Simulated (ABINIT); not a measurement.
Na2H6Pt (Fm-3m), treated twice.

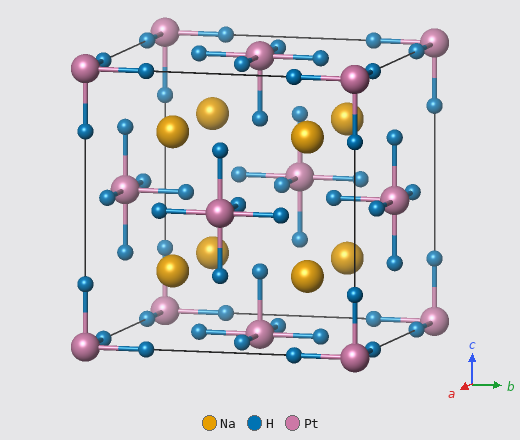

The structure (sodium orange, hydrogen blue, platinum pink). Some periodic images of atoms are drawn too.

It takes space group Fm-3m (No. 225, cubic). The conventional cell has a = 7.259 Å, b = 7.259 Å, c = 7.259 Å, α = 90.00°, β = 90.00°, γ = 90.00°. Nearest to Na lie 12 H at 2.57 Å. Nearest to H lie 1 Pt at 1.64 Å and 4 H at 2.32 Å and 4 Na at 2.57 Å. Pt has 6 H at 1.64 Å nearest. Farther neighbours are not listed.

```
Na H Pt
1.0
     0.00000    3.62932    3.62932
     3.62932    0.00000    3.62932
     3.62932    3.62932    0.00000
Na H Pt
2 6 1
Direct
  0.75000 0.75000 0.75000
  0.25000 0.25000 0.25000
  0.77446 0.77446 0.22554
  0.22554 0.77446 0.22554
  0.77446 0.22554 0.22554
  0.22554 0.22554 0.77446
  0.77446 0.22554 0.77446
  0.22554 0.77446 0.77446
  0.00000 0.00000 0.00000
```

The cell and positions are those that the Materials Project relaxed with its own functionals (PBE, PBE+U or r2SCAN), kept fixed. Spin-orbit coupling is left out unless a run names it.

The first (ABINIT, G0W0 on LDA, norm-conserving files, 2×2×2 mesh, 84 bands, screening to 106.1 eV, Godby-Needs plasmon pole) moved the gap on the mesh from 3.34 eV to 5.54 eV.

Question: What gap does the second give (ABINIT, evGW on LDA, norm-conserving files, 2×2×2 mesh, 84 bands, screening to 106.1 eV, Godby-Needs plasmon pole, carried to self-consistency)?

6.19 eV, that is +0.65 eV from the first. Updating W too weakens the screening and widens the gap further.

A denser mesh or path gives a starting gap of 3.28 eV: the GW mesh misses a band edge, so its gaps are not the fundamental one.

The 2×2×2 mesh is coarse for this cell, which bears on the long-range parts of exchange and screening.

Measured cost of this study's runs, whether or not they are used above (ABINIT, LDA, Na2H6Pt, 9 atoms, cutoff 38 Ha), all on 4 MPI ranks of Intel Xeon Platinum 8488C (Sapphire Rapids), shared host:

| run | k-mesh | bands | screening cutoff | frequencies | runs | wall time |
| --- | --- | --- | --- | --- | --- | --- |
| SCF | 6×6×6 | – | – | – | 1 | 42 s |
| states at fixed density | 2×2×2 | 92 | – | – | 1 | 21 s |
| screening | 2×2×2 | 84 | 3.9 Ha | plasmon pole | 1 | 10 s |
| G0W0 self-energy | 2×2×2 | 84 | 3.9 Ha | plasmon pole | 1 | 7.2 s |
| screening, one cycle | 2×2×2 | 84 | 3.9 Ha | plasmon pole | 6 | 4.8 to 8.2 s each |
| evGW self-energy, one cycle | 2×2×2 | 84 | 3.9 Ha | plasmon pole | 3 | 17 s each |

Each time is that of one step. Some steps read the files of earlier runs, which need not all be listed here.

[Paths, hosts, dates, memory and timing lines, banners, echoed tables and standing remarks are left out of the program output.]

[Logs are printed without paths, hosts, clocks, repeated set-up lines and the standing remarks that a program may print on its own settings, such as how far it seeks lower states.]

[Runs of the session that timed out or met a known fault of the program may be left out.]

[Hosts, paths, dates, database ids (printed as entryN), source tags and the programs' standing remarks are cut or masked in the printed files.]

[G0W0 gaps are taken among the corrected bands and points alone; a level outside them can change the order at an edge.]

[Where the unnamed code stands beside ABINIT at settings called matched, ABINIT's density can come from a denser mesh and the files from another edition; pairs whose starting gaps differed by over 0.03 eV were left out, so agreement reads better than it is.]
